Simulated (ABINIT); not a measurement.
# BeTe (F-43m): G0W0 with ABINIT, start to end, part 2 of 3

How does a plane-wave GW calculation on BeTe (F-43m) run from the first input to the gap?

ABINIT 10.8.3; PBE and many-body steps on it, plane waves. Known limits of the many-body steps: not at the basis limit; exchange with frozen shells missing; screening head approximate; coarse k mesh.

So far. Step 2 (Ground state): The gap is indirect, with the least direct gap 1.70 eV higher.

The database entry behind the starting cell differs from later determinations by our own check (an axis about 1.5 % short against later determinations), so it need not match the best structure at ambient conditions.

## 3. Bands along the symmetry lines

Level of this step: DFT, PBE with spin-orbit coupling, plane waves, norm-conserving pseudopotentials (ABINIT).

The cheap functional maps the bands first; the places of the edges decide which points the dearer methods must see.

The input, run.abi:

```
acell 3*1.0 Angstrom
rprim 
  0.000000000000 2.770000000000 2.770000000000
  2.770000000000 0.000000000000 2.770000000000
  2.770000000000 2.770000000000 -0.000000000000
ntypat 2
znucl 4 52
natom 2
typat 1 2
xred 
  0.000000000000 0.000000000000 0.000000000000
  0.250000000000 0.250000000000 0.250000000000
pp_dirpath "pseudos"
pseudos "Be.upf, Te.upf"
ecut 38
nspinor 2
iscf -2
irdden 1
kptopt 0
nkpt 26
kpt 
  0.00000000 0.00000000 0.00000000
  -0.12500000 -0.12500000 0.00000000
  -0.25000000 -0.25000000 0.00000000
  -0.37500000 -0.37500000 0.00000000
  -0.50000000 -0.50000000 0.00000000
  -0.46875000 -0.46875000 0.06250000
  -0.43750000 -0.43750000 0.12500000
  -0.40625000 -0.40625000 0.18750000
  -0.37500000 -0.37500000 0.25000000
  -0.37500000 0.00000000 0.37500000
  -0.28125000 0.00000000 0.28125000
  -0.18750000 0.00000000 0.18750000
  -0.09375000 0.00000000 0.09375000
  0.00000000 0.00000000 0.00000000
  0.00000000 0.00000000 0.12500000
  0.00000000 0.00000000 0.25000000
  0.00000000 0.00000000 0.37500000
  -0.00000000 -0.00000000 0.50000000
  -0.12500000 -0.06250000 0.43750000
  -0.25000000 -0.12500000 0.37500000
  -0.37500000 -0.18750000 0.31250000
  -0.50000000 -0.25000000 0.25000000
  -0.50000000 -0.31250000 0.18750000
  -0.50000000 -0.37500000 0.12500000
  -0.50000000 -0.43750000 0.06250000
  -0.50000000 -0.50000000 0.00000000
istwfk *1
nband 36
nbdbuf 6
tolwfr 1e-08
nstep 40
prtwf 0
prtvol 0
indata_prefix "in"
outdata_prefix "out"
tmpdata_prefix "tmp"
```

Launch:

```sh
> OMP_NUM_THREADS=1 mpirun -n 4 abinit run.abi > log
```

Numbers of over 12 decimals in the logs are rounded to 6 here.

Output:

```text
.Version 10.8.3 of ABINIT. v10.8.2 released Aug 2026.

 Symmetries : space group F-4 3 m (#216); Bravais cF (face-center cubic)
[... echo of the input left out ...]
== DATASET  1 ==================================================================
-   mpi_nproc: 4, omp_nthreads: 1 (-1 if OMP is not activated)

--- !DatasetInfo
iteration_state: {dtset: 1, }
dimensions: {natom: 2, nkpt: 26, mband: 36, nsppol: 1, nspinor: 2, nspden: 1, mpw: 3250, }
cutoff_energies: {ecut:  38.0, pawecutdg:  -1.0, }
electrons: {nelect:   2.00000000E+01, charge:   0.00000000E+00, occopt:   1.00000000E+00, tsmear:   1.00000000E-02, }

 Real(R)+Recip(G) space primitive vectors, cartesian coordinates (Bohr,Bohr^-1):
 R(1)=  0.0000000  5.2345414  5.2345414  G(1)= -0.0955194  0.0955194  0.0955194
 R(2)=  5.2345414  0.0000000  5.2345414  G(2)=  0.0955194 -0.0955194  0.0955194
 R(3)=  5.2345414  5.2345414  0.0000000  G(3)=  0.0955194  0.0955194 -0.0955194
 Unit cell volume ucvol=  2.8685730E+02 bohr^3
 Angles (23,13,12)=  6.00000000E+01  6.00000000E+01  6.00000000E+01 degrees

 getcut: wavevector=  0.0000  0.0000  0.0000  ngfft=  45  45  45
         ecut(hartree)=     38.000   => boxcut(ratio)=   2.14191

--- Pseudopotential description ------------------------------------------------
- Be Generated using ONCVPSP code by D. R. Hamann
-  4.00000   4.00000  180419                  znucl, zion, pspdat
12 -101130 1 -1 1358                          pspcod,pspxc,lmax,lloc,mmax
     nproj     2     2     0     0
     spin-orbit psp
        nprojso     3     0     0
  pspatm : epsatm=    3.09816431
         --- l  ekb(1:nproj) -->
             0   -6.963554   -2.566606
             1   -2.597254   -0.573801
  spin-orbit 1    0.002187   -0.000745    0.000343
 pspatm: atomic psp has been read  and splines computed

- Te Generated using ONCVPSP code by D. R. Hamann
- 52.00000  16.00000  180423                  znucl, zion, pspdat
12 -101130 2 -1 1324                          pspcod,pspxc,lmax,lloc,mmax
     nproj     2     4     2     0
     spin-orbit psp
        nprojso     4     3     0
  pspatm : epsatm=   36.72688025
         --- l  ekb(1:nproj) -->
             0    0.785628    6.374774
             1    5.643637    1.141599    0.029993    0.000092
[...]
spin-orbit 1    1.051039   -0.374717    0.113279   -0.001595
  spin-orbit 2    0.050434    0.021904   -0.000336
 pspatm: atomic psp has been read  and splines computed

--------------------------------------------------------------------------------

================================================================================
 prteigrs : about to open file out_EIG
 Non-SCF case, kpt    1 (  0.00000  0.00000  0.00000), residuals and eigenvalues=
  1.82E-09  3.70E-09  9.01E-10  3.16E-09  4.27E-09  6.43E-09  8.95E-10  6.52E-09
  9.16E-10  1.61E-09  2.45E-09  4.30E-09  5.38E-09  8.68E-09  1.31E-09  3.23E-09
[...]
7.61E-06  4.12E-05  1.70E-05  8.56E-06
[...]
Non-SCF case, kpt    3 ( -0.25000 -0.25000  0.00000), residuals and eigenvalues=
[...]
2.41E-07  1.21E-06  4.77E-06  6.23E-06
[...]
Non-SCF case, kpt   25 ( -0.50000 -0.43750  0.06250), residuals and eigenvalues=
[...]
Non-SCF case, kpt   26 ( -0.50000 -0.50000  0.00000), residuals and eigenvalues=
[...]
5.3586E-01  5.3586E-01  5.4906E-01  5.4906E-01  6.1214E-01  6.1214E-01
  6.6961E-01  6.6961E-01  6.8871E-01  6.8882E-01  6.8909E-01  6.8923E-01

--- !ResultsGS
iteration_state: {dtset: 1, }
comment   : Summary of ground state results
lattice_vectors:
- [  0.0000000,   5.2345414,   5.2345414, ]
- [  5.2345414,   0.0000000,   5.2345414, ]
- [  5.2345414,   5.2345414,  -0.0000000, ]
lattice_lengths: [   7.40276,    7.40276,    7.40276, ]
lattice_angles: [ 60.000,  60.000,  60.000, ] # degrees, (23, 13, 12)
lattice_volume:   2.8685730E+02
convergence: {deltae:  0.000E+00, res2:  0.000E+00, residm:  9.981E-09, diffor:  0.000E+00, }
etotal    :  -1.18789355E+02
entropy   :   0.00000000E+00
fermie    :   1.82443910E-01
cartesian_stress_tensor: null
pressure_GPa: null
xred      :
- [  0.0000E+00,   0.0000E+00,   0.0000E+00, Be]
- [  2.5000E-01,   2.5000E-01,   2.5000E-01, Te]
cartesian_forces: null
force_length_stats: {min: null, max: null, mean: null, }

 Integrated electronic density in atomic spheres:
 ------------------------------------------------
 Atom  Sphere_radius  Integrated_density
[...]
================================================================================

 ----iterations are completed or convergence reached----

 Mean square residual over all n,k,spin=   42.739E-10; max=  99.811E-10
 reduced coordinates (array xred) for    2 atoms
       0.000000000000      0.000000000000      0.000000000000
       0.250000000000      0.250000000000      0.250000000000

 cartesian coordinates (angstrom) at end:
[...]
length scales=  1.889726125908  1.889726125908  1.889726125908 bohr
              =  1.000000000000  1.000000000000  1.000000000000 angstroms
 prteigrs : about to open file out_EIG
 Eigenvalues (hartree) for nkpt=  26  k points:
 kpt#   1, nband= 36, wtk=  1.00000, kpt=  0.0000  0.0000  0.0000 (reduced coord)
[...]
kpt#   2, nband= 36, wtk=  1.00000, kpt= -0.1250 -0.1250  0.0000 (reduced coord)
[...]
kpt#   3, nband= 36, wtk=  1.00000, kpt= -0.2500 -0.2500  0.0000 (reduced coord)
[...]
kpt#  25, nband= 36, wtk=  1.00000, kpt= -0.5000 -0.4375  0.0625 (reduced coord)
[...]
0.67252    0.67296    0.69346    0.70148
 kpt#  26, nband= 36, wtk=  1.00000, kpt= -0.5000 -0.5000  0.0000 (reduced coord)
[...]
0.06027    0.06027    0.07498    0.07498    0.23995    0.23995    0.26778    0.26778
   0.53586    0.53586    0.54906    0.54906    0.61214    0.61214    0.66961    0.66961
   0.68871    0.68882    0.68909    0.68923

== END DATASET(S) ==============================================================
================================================================================

 -outvars: echo values of variables after computation  --------
            nband          36
             nkpt          26
          spgroup         216
 [... the other variables as echoed above ...]

 Calculation completed.
```

Run time: 61 s. Hardware: 4 MPI ranks of Arm Neoverse N1, shared host; peak memory 0.36 GiB; 4 min of CPU time.

This step gave:

| Item | Value |
| --- | --- |
| gap | 1.565 eV |
| k of the valence top | 0, 0, 0 |
| k of the conduction bottom | -0.5, -0.5, 0 |
| least direct gap | 3.265 eV |

The gap is 1.565 eV, as in the run before at this level.

Electronic bands along the path, in eV, zero at the top of the highest filled band:

| point | band 17 | band 18 | band 19 | band 20 | band 21 | band 22 | band 23 | band 24 |
| --- | --- | --- | --- | --- | --- | --- | --- | --- |
| Γ | 0.00 | 0.00 | 0.00 | 0.00 | 3.27 | 3.27 | 3.33 | 3.33 |
| X | -3.32 | -3.32 | -2.92 | -2.92 | 1.56 | 1.56 | 2.32 | 2.32 |
| U | -4.60 | -4.32 | -2.68 | -2.66 | 2.34 | 2.36 | 5.00 | 5.09 |
| jump to K | -4.60 | -4.32 | -2.68 | -2.66 | 2.34 | 2.36 | 5.00 | 5.09 |
| Γ | 0.00 | 0.00 | 0.00 | 0.00 | 3.27 | 3.27 | 3.33 | 3.33 |
| L | -1.78 | -1.78 | -1.27 | -1.27 | 2.94 | 2.94 | 4.27 | 4.27 |
| W | -4.54 | -4.08 | -3.72 | -3.67 | 4.99 | 5.02 | 5.26 | 5.28 |
| X | -3.32 | -3.32 | -2.92 | -2.92 | 1.56 | 1.56 | 2.32 | 2.32 |

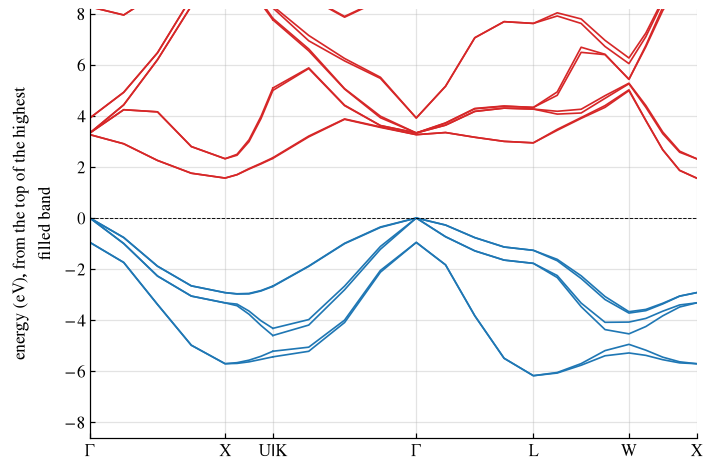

Electronic bands along the path; lines of filled and empty bands in two colours.

## 4. Empty states on the mesh, 4×4×4 mesh, 66 bands

The sums over transitions need many empty states on a uniform mesh; this step solves for them.

The input, run.abi:

```
acell 3*1.0 Angstrom
rprim 
  0.000000000000 2.770000000000 2.770000000000
  2.770000000000 0.000000000000 2.770000000000
  2.770000000000 2.770000000000 -0.000000000000
ntypat 2
znucl 4 52
natom 2
typat 1 2
xred 
  0.000000000000 0.000000000000 0.000000000000
  0.250000000000 0.250000000000 0.250000000000
pp_dirpath "pseudos"
pseudos "Be.upf, Te.upf"
ecut 38
nspinor 2
ngkpt 4 4 4
nshiftk 1
shiftk 0 0 0
kptopt 1
chksymbreak 0
iscf -2
irdden 1
istwfk *1
nband 66
nbdbuf 6
tolwfr 1e-09
nstep 60
prtvol 0
indata_prefix "in"
outdata_prefix "out"
tmpdata_prefix "tmp"
```

Output:

```text
.Version 10.8.3 of ABINIT. v10.8.2 released Aug 2026.

 Symmetries : space group F-4 3 m (#216); Bravais cF (face-center cubic)
[... echo of the input left out ...]
== DATASET  1 ==================================================================
-   mpi_nproc: 4, omp_nthreads: 1 (-1 if OMP is not activated)

--- !DatasetInfo
iteration_state: {dtset: 1, }
dimensions: {natom: 2, nkpt: 8, mband: 66, nsppol: 1, nspinor: 2, nspden: 1, mpw: 3250, }
cutoff_energies: {ecut:  38.0, pawecutdg:  -1.0, }
electrons: {nelect:   2.00000000E+01, charge:   0.00000000E+00, occopt:   1.00000000E+00, tsmear:   1.00000000E-02, }

 Real(R)+Recip(G) space primitive vectors, cartesian coordinates (Bohr,Bohr^-1):
 R(1)=  0.0000000  5.2345414  5.2345414  G(1)= -0.0955194  0.0955194  0.0955194
 R(2)=  5.2345414  0.0000000  5.2345414  G(2)=  0.0955194 -0.0955194  0.0955194
 R(3)=  5.2345414  5.2345414  0.0000000  G(3)=  0.0955194  0.0955194 -0.0955194
 Unit cell volume ucvol=  2.8685730E+02 bohr^3
 Angles (23,13,12)=  6.00000000E+01  6.00000000E+01  6.00000000E+01 degrees

 getcut: wavevector=  0.0000  0.0000  0.0000  ngfft=  45  45  45
         ecut(hartree)=     38.000   => boxcut(ratio)=   2.14191

--- Pseudopotential description ------------------------------------------------
- Be Generated using ONCVPSP code by D. R. Hamann
-  4.00000   4.00000  180419                  znucl, zion, pspdat
12 -101130 1 -1 1358                          pspcod,pspxc,lmax,lloc,mmax
     nproj     2     2     0     0
     spin-orbit psp
        nprojso     3     0     0
  pspatm : epsatm=    3.09816431
         --- l  ekb(1:nproj) -->
             0   -6.963554   -2.566606
             1   -2.597254   -0.573801
  spin-orbit 1    0.002187   -0.000745    0.000343
 pspatm: atomic psp has been read  and splines computed

- Te Generated using ONCVPSP code by D. R. Hamann
- 52.00000  16.00000  180423                  znucl, zion, pspdat
12 -101130 2 -1 1324                          pspcod,pspxc,lmax,lloc,mmax
     nproj     2     4     2     0
     spin-orbit psp
        nprojso     4     3     0
  pspatm : epsatm=   36.72688025
         --- l  ekb(1:nproj) -->
             0    0.785628    6.374774
             1    5.643637    1.141599    0.029993    0.000092
[...]
spin-orbit 1    1.051039   -0.374717    0.113279   -0.001595
  spin-orbit 2    0.050434    0.021904   -0.000336
 pspatm: atomic psp has been read  and splines computed

--------------------------------------------------------------------------------

================================================================================
 prteigrs : about to open file out_EIG
 Non-SCF case, kpt    1 (  0.00000  0.00000  0.00000), residuals and eigenvalues=
  3.97E-10  6.53E-10  8.95E-11  6.14E-10  5.63E-10  6.31E-10  3.57E-10  9.19E-10
  7.97E-11  3.41E-10  5.71E-10  7.13E-10  2.25E-10  4.22E-10  3.06E-10  6.81E-10
  1.47E-10  3.16E-10  4.15E-10  4.70E-10  2.66E-10  5.34E-10  1.42E-10  2.30E-10
[...]
5.86E-05  1.64E-04
 -3.5131E+00 -3.5131E+00 -1.1964E+00 -1.1964E+00 -1.1964E+00 -1.1964E+00
 -1.1428E+00 -1.1428E+00 -1.1425E+00 -1.1425E+00 -1.1425E+00 -1.1425E+00
 -2.9237E-01 -2.9237E-01  1.4733E-01  1.4733E-01  1.8244E-01  1.8244E-01
[...]
1.2276E+00  1.2276E+00  1.2276E+00  1.2276E+00  1.2288E+00  1.2288E+00
  1.2564E+00  1.2564E+00  1.2564E+00  1.2564E+00  1.5155E+00  1.5176E+00
 prteigrs : prtvol=0 or 1, do not print more k-points.

--- !ResultsGS
iteration_state: {dtset: 1, }
comment   : Summary of ground state results
lattice_vectors:
- [  0.0000000,   5.2345414,   5.2345414, ]
- [  5.2345414,   0.0000000,   5.2345414, ]
- [  5.2345414,   5.2345414,  -0.0000000, ]
lattice_lengths: [   7.40276,    7.40276,    7.40276, ]
lattice_angles: [ 60.000,  60.000,  60.000, ] # degrees, (23, 13, 12)
lattice_volume:   2.8685730E+02
convergence: {deltae:  0.000E+00, res2:  0.000E+00, residm:  9.765E-10, diffor:  0.000E+00, }
etotal    :  -1.18789355E+02
entropy   :   0.00000000E+00
fermie    :   1.82443910E-01
cartesian_stress_tensor: null
pressure_GPa: null
xred      :
- [  0.0000E+00,   0.0000E+00,   0.0000E+00, Be]
- [  2.5000E-01,   2.5000E-01,   2.5000E-01, Te]
cartesian_forces: null
force_length_stats: {min: null, max: null, mean: null, }

 Integrated electronic density in atomic spheres:
 ------------------------------------------------
 Atom  Sphere_radius  Integrated_density
[...]
================================================================================

 ----iterations are completed or convergence reached----

 Mean square residual over all n,k,spin=   47.816E-11; max=  97.652E-11
 reduced coordinates (array xred) for    2 atoms
       0.000000000000      0.000000000000      0.000000000000
       0.250000000000      0.250000000000      0.250000000000

 cartesian coordinates (angstrom) at end:
    1      0.000000     0.000000     0.000000
    2      1.385000     1.385000     1.385000
 length scales=  1.889726125908  1.889726125908  1.889726125908 bohr
              =  1.000000000000  1.000000000000  1.000000000000 angstroms
 prteigrs : about to open file out_EIG
 Eigenvalues (hartree) for nkpt=   8  k points:
 kpt#   1, nband= 66, wtk=  0.01563, kpt=  0.0000  0.0000  0.0000 (reduced coord)
[...]
1.14775    1.14775    1.14775    1.14775    1.14775    1.14775    1.22760    1.22760
   1.22760    1.22760    1.22881    1.22881    1.25641    1.25641    1.25641    1.25641
   1.51546    1.51763
 prteigrs : prtvol=0 or 1, do not print more k-points.

== END DATASET(S) ==============================================================
================================================================================

 -outvars: echo values of variables after computation  --------
            nband          66
             nkpt           8
          spgroup         216
 [... the other variables as echoed above ...]

 Calculation completed.
```

Run time: 47 s. Hardware: 4 MPI ranks; peak memory 0.33 GiB; 3.1 min of CPU time.

This step gave:

| Quantity | Value |
| --- | --- |
| gap | 1.565 eV |
| k of the valence top | 0, 0, 0 |
| k of the conduction bottom | 0.5, 0.5, 0 |
| least direct gap | 3.265 eV |
| k points computed | 8 |
| lowest point of the top converged band, above the valence top | 27.12 eV |

On this mesh the gap is 1.565 eV.

## 5. Screening, 4×4×4 mesh, 60 bands, screening to 98 eV

The RPA dielectric matrix is built and inverted for each q.

This step: RPA screening on PBE with spin-orbit coupling, plane waves, norm-conserving pseudopotentials.

run.abi: that of step 4 with these lines changed.

```diff
@@ -21,10 +21,11 @@
 chksymbreak 0
-iscf -2
-irdden 1
 istwfk *1
-nband 66
-nbdbuf 6
-tolwfr 1e-09
-nstep 60
-prtvol 0
+occopt 1
+irdwfk 1
+optdriver 3
+nband 60
+ecuteps 3.6
+inclvkb 0
+awtr 1
+symchi 1
 indata_prefix "in"
```

Output:

```text
.Version 10.8.3 of ABINIT. v10.8.2 released Aug 2026.

 Symmetries : space group F-4 3 m (#216); Bravais cF (face-center cubic)
[... echo of the input left out ...]
== DATASET  1 ==================================================================
-   mpi_nproc: 4, omp_nthreads: 1 (-1 if OMP is not activated)

--- !DatasetInfo
iteration_state: {dtset: 1, }
dimensions: {natom: 2, nkpt: 8, mband: 60, nsppol: 1, nspinor: 2, nspden: 1, mpw: 3250, }
cutoff_energies: {ecut:  38.0, pawecutdg:  -1.0, }
electrons: {nelect:   2.00000000E+01, charge:   0.00000000E+00, occopt:   1.00000000E+00, tsmear:   1.00000000E-02, }

 SCREENING: Calculation of the susceptibility and dielectric matrices

 Based on a program developped by R.W. Godby, V. Olevano, G. Onida, and L. Reining.
 Incorporated in ABINIT by V. Olevano, G.-M. Rignanese, and M. Torrent.
.Using double precision arithmetic ; gwpc =  8

[... cell and pseudopotentials left out ...]
--------------------------------------------------------------------------------

 ==== K-mesh for the wavefunctions ====
 Number of points in the irreducible wedge :     8
[... list of points left out ...]
 Together with 24 symmetry operations and time-reversal symmetry
 yields    64 points in the full Brillouin Zone.

 ==== Q-mesh for the screening function ====
 Number of points in the irreducible wedge :     8
[... list of points left out ...]
 Together with 24 symmetry operations and time-reversal symmetry
 yields    64 points in the full Brillouin Zone.

 setmesh: FFT mesh size selected  =    27x   27x   27
          total number of points  =        19683

 vcoul_init : cutoff-mode = AUXILIARY_FUNCTION
 q-points for optical limit:   1
     1)      0.000010    0.000020    0.000030

- screening: taking advantage of time-reversal symmetry
- Maximum band index for partially occupied states nbvw = 20
- Remaining bands to be divided among processors   nbcw = 40
- Number of bands treated by each node ~10

 Number of electrons calculated from density =   20.0000; Expected =   20.0000
 average of density, n =  0.069721
 r_s =    1.5072
 omega_plasma =   25.4705 [eV]

 calculating chi0 at frequencies [eV] :
  1    0.000000E+00    0.000000E+00
  2    0.000000E+00    2.547051E+01

--------------------------------------------------------------------------------
  q-point number  1        q = ( 0.000000, 0.000000, 0.000000) [r.l.u.]
--------------------------------------------------------------------------------
[... chi0 elements left out ...]
 For q-point:  0.000010 0.000020 0.000030
  dielectric constant =   7.8808
  dielectric constant without local fields =   8.9221

  Average fulfillment of the sum rule on Im[epsilon] for q-point    1 :     33.27  [%]
[... wings left out ...]
  q-point number  2        q = ( 0.250000, 0.000000, 0.000000) [r.l.u.]
--------------------------------------------------------------------------------
[... chi0 elements left out ...]
  Average fulfillment of the sum rule on Im[epsilon] for q-point    2 :     51.96  [%]

 [... 6 further q-points ...]
```

The job ended after 83 s (4 MPI ranks; peak memory 0.95 GiB; 5.5 min of CPU time).

Numbers from this step:

| Property | Result |
| --- | --- |
| ε∞ with local fields, on this mesh, along the program's q direction | 7.881 |
| the same without local fields | 8.922 |
| plasma frequency | 25.47 eV |
| plane waves in the screening matrix | 89 |

Local fields lower ε∞ by 12 %. On a Γ-centred mesh this coarse the value itself is usually too large, while a short band sum pulls it down.

(Continued in part 3 of 3.)

[Paths, hosts, dates, memory and timing lines, banners, echoed tables and standing remarks are left out of the program output.]

[Logs are printed without paths, hosts, clocks, repeated set-up lines and the standing remarks that a program may print on its own settings, such as how far it seeks lower states.]

[Runs of the session that timed out or met a known fault of the program may be left out.]

[Hosts, paths, dates, database ids (printed as entryN), source tags and the programs' standing remarks are cut or masked in the printed files.]

[G0W0 gaps are taken among the corrected bands and points alone; a level outside them can change the order at an edge.]

[Where the unnamed code stands beside ABINIT at settings called matched, ABINIT's density can come from a denser mesh and the files from another edition; pairs whose starting gaps differed by over 0.03 eV were left out, so agreement reads better than it is.]
